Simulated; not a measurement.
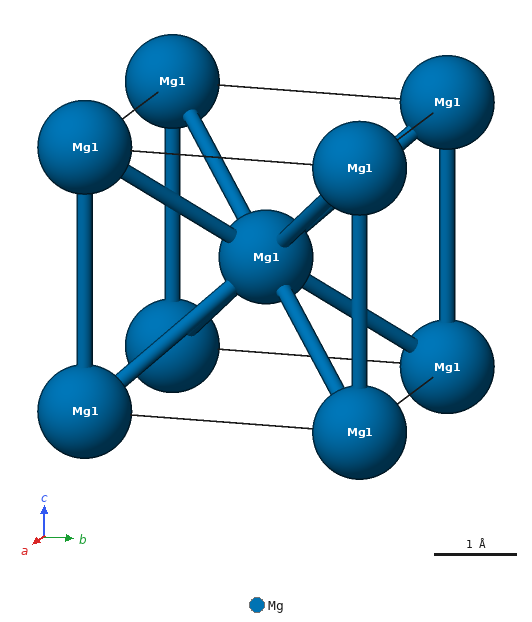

*The structure (ball-and-stick view of the cell 2 times as large as that of the calculation, set on its symmetry axes, seen slightly off an axis; atoms are numbered from 1 in the order of the input).*

## Single-point calculation, with input and output: Mg

Mg (I4/mmm, 1 atom in the cell), computed with DFT, r2SCAN, plane waves, PAW, no spin polarisation.

The structure derives from a Materials Project entry. Figures and captions count atoms from 1; the log counts them from 0 in places.

Input file:
```yaml
crystal:
  lattice:
    - [-1.7809118811, 1.7809118811, 1.67940402]
    - [1.7809118811, -1.7809118811, 1.67940402]
    - [1.7809118811, 1.7809118811, -1.67940402]
  atoms:
    - { symbol: Mg, position: [0.0, 0.0, 0.0] }
basis:
  ecutwfc: 500
kpoints:
  mp_grid: { grid: [20, 20, 20] }
hamiltonian:
  xc: r2scan
scf:
  occupations: { method: gaussian, width: 0.15 }
  n_extra_bands: 1
  mixing: { preconditioner: local_kerker }
output:
  forces: true
  eigenvalues: true
  stress: true
```

Hardware: 1 thread of an Arm (aarch64) CPU, shared host.

Launch command:
```bash
dft run input.yaml --threads 1 --pin off --max-ram 1228MiB --backend cpu --events-out ev --progress --plain --runs-dir out
```

Output:
```
scf.n_extra_bands = 1 over 5 filled bands (N_el = 10.0): the run solves 6 bands
Engine: dft, aarch64-unknown-linux-gnu
Pseudopotentials: kind: paw
Pseudopotential: Mg, paw, valence charge 10, recommended cutoff 500 eV (meta_gga), Mg.paw
Functional definition: r2SCAN
  parameter k0 = 0.174
  parameter k1 = 0.065
  parameter a1 = 4.9479
  exchange = r2scan_x(k0 = k0, k1 = k1, a1 = a1)
  correlation = r2scan_c
Crystal: 1 atoms, lattice volume = 21.306 Å³
Basis set: ecut = 500 eV, 555 PW (Γ), exchange–correlation on 96×96×96 points (64 copies of the dense FFT grid, shifted against one another)
Bands: 6, of which v1, the nominal top of the filled ones, is band 5 counted from 1 (4 counted from 0)
Symmetry: 16 space group operations
Space group: I4/mmm (ITA 139), of the structure as read, at distance tolerance 2.8e-5 Å
k-points: 641 of 8000
Non-local potential: Mg, projectors of the file, l = 0: 3, l = 1: 2, l = 2: 1
PAW form: soft (Blöchl's): semilocal exchange-correlation on the pseudo side does not see the compensation charge
PAW frozen core: Mg, regenerated for the run's functional (the file was generated under x = pbe(κ = 0.804, μ = 0.2195149727645171), c = pbe(β = 0.06672455060314922))
PAW one-centre angular grid: Mg, 302 points (default); XC on 224 Gauss nodes
Initial density: superposition of atomic densities (neutral atoms: chi_scale 0, normalization atom), corrected by the library's trained network
Initial wavefunctions: pseudopotential atomic-orbital guess
Functional: x = r2scan, c = r2scan; τ floored in thin density (d = 2e-4 eV/Å³)
SCF iter   1: F=—  HF=-1926.367222 eV  |F-HF|=—  |Δ(HF+E_count)|=         —  Δρ=7.61e-3  dr2=3.82e-3  dr2_τ=3.99e-4  ethr=1.77e-3  ⟨swp⟩=5.0  Hψ=29494  notcnv=0
SCF iter   2: F=—  HF=-1926.371738 eV  |F-HF|=—  |Δ(HF+E_count)|=   4.52e-3  Δρ=3.04e-3  dr2=7.85e-4  dr2_τ=2.96e-5  ethr=3.82e-5  ⟨swp⟩=2.0  Hψ=12777  notcnv=0
SCF iter   3: F=—  HF=-1926.371978 eV  |F-HF|=—  |Δ(HF+E_count)|=   2.39e-4  Δρ=7.74e-4  dr2=9.20e-5  dr2_τ=2.19e-6  ethr=7.85e-6  ⟨swp⟩=2.0  Hψ=7057  notcnv=0
SCF iter   4: F=—  HF=-1926.372022 eV  |F-HF|=—  |Δ(HF+E_count)|=   4.41e-5  Δρ=1.03e-4  dr2=2.90e-6  dr2_τ=6.16e-8  ethr=9.20e-7  ⟨swp⟩=1.1  Hψ=3942  notcnv=0
iter 5 did not close the SCF: its close was put off for the readings that it lacked (scf_convergence_deferred on its scf_iter line)
SCF iter   5: F=-1926.372021 eV  HF=-1926.372020 eV  |F-HF|=6.81e-8  |Δ(HF+E_count)|=   1.16e-6  Δρ=1.54e-5  dr2=2.49e-8  dr2_τ=4.18e-9  ethr=2.90e-8  ⟨swp⟩=2.1  Hψ=6490  notcnv=0
SCF iter   6: F=-1926.372021 eV  HF=-1926.372021 eV  |F-HF|=1.14e-9  |Δ(HF+E_count)|=   7.21e-8  Δρ=3.60e-6  dr2=1.89e-9  dr2_τ=1.16e-10  ethr=2.49e-10  ⟨swp⟩=2.0  Hψ=13527  notcnv=0
SCF 1 converged in 6 iterations: F = -1926.372021 eV  dr2 = 1.89e-9
  greatest PAW one-centre occupation: 1.000 electrons in one spin orbital (limit 2), on the Mg atom at site 0 (counted from 0), in its partial waves of l = 0
SCF converged after 6 iterations
Free energy (F): -1926.372021 eV
Harris-Foulkes:  -1926.372021 eV  (|F-HF|=1.14e-9)
Internal energy: -1926.368064 eV  (E = F + TS)
E sigma→0 (E₀):  -1926.370042 eV
Entropy (-TS):   -0.003957 eV (-3.957 meV/atom)
Fermi energy:    6.366930 eV
--- Per-component energies (eV) ---
  E_band       = -364.977466
  E_kinetic    = 74.792996
  E_local      = -1591.855915  (includes V_loc(G=0)·N_el)
  E_nonlocal   = 95.902668
  E_hartree    = 567.710161
  E_xc         = -26.676850
  E_vxc        = -38.698640  (∫ρ·V_xc dr)
  E_paw        = -296.115628  (= ΣΔE_a)
  E_vpaw       = -43.040407  (= ΣTr[D̂ρ^β])
  E_aug_tail   = -0.000001  (compensation charges beyond the density's cutoff)
  E_vtau       = 2.502900  (kinetic-family band-sum trace: ∫τ·v_τ [+ j·A + Jᵃ·Aᵃ] dr)
  E_ewald      = -750.099286
  E_core_change = -0.026208  (= ΣΔE_core)
  E_smearing   = -0.003957  (= −TS)
  E_closure    = -0.000000  (closes the sum)
  Σ components = -1926.372021   (vs F -1926.372021, Δ=0.00e0)
--- Forces (eV/Å), atoms counted from 1 ---
  atom   1  Mg     0.00000000    -0.00000000    -0.00000000
  max |Σ_I F_I| component: 4.93e-32 eV/Å
--- Stress (GPa, compression-positive) ---
        2.328617      -0.000000      -0.000000
       -0.000000       2.328617       0.000000
       -0.000000       0.000000       2.784882
  P = ⅓ Tr σ = 2.4807 GPa (24.807 kbar)
--- Band table (eV; the first three rows and the last of 641) ---
  k-point 0: bands = ["-72.6135", "-37.6898", "-37.6898", "-37.6847", "-1.4228", "19.8358"]
  k-point 1: bands = ["-72.6133", "-37.6909", "-37.6897", "-37.6851", "-1.3592", "19.1082"]
  k-point 2: bands = ["-72.6130", "-37.6943", "-37.6896", "-37.6861", "-1.1689", "17.4545"]
  k-point 640: bands = ["-72.6050", "-37.7255", "-37.7255", "-37.7152", "10.1462", "10.1859"]
```

Key numbers:

| quantity | value |
| --- | --- |
| outcome | converged |
| space group (tolerance 0.01 Å) | I4/mmm (139) |
| electrons treated | 10 |
| free energy | −1926.3720 eV |
| Fermi energy | 6.367 eV |
| gap on the k-point mesh | none (metallic) |
| pressure | 2.48 GPa |
| largest force (length of the vector) | under 0.001 eV/Å |
| wall time | 17 s |
| peak memory | 0.44 GiB |

Notes:

Settings chosen away from the usual ones: scf.n_extra_bands set to 1; scf.mixing.preconditioner set to local_kerker.
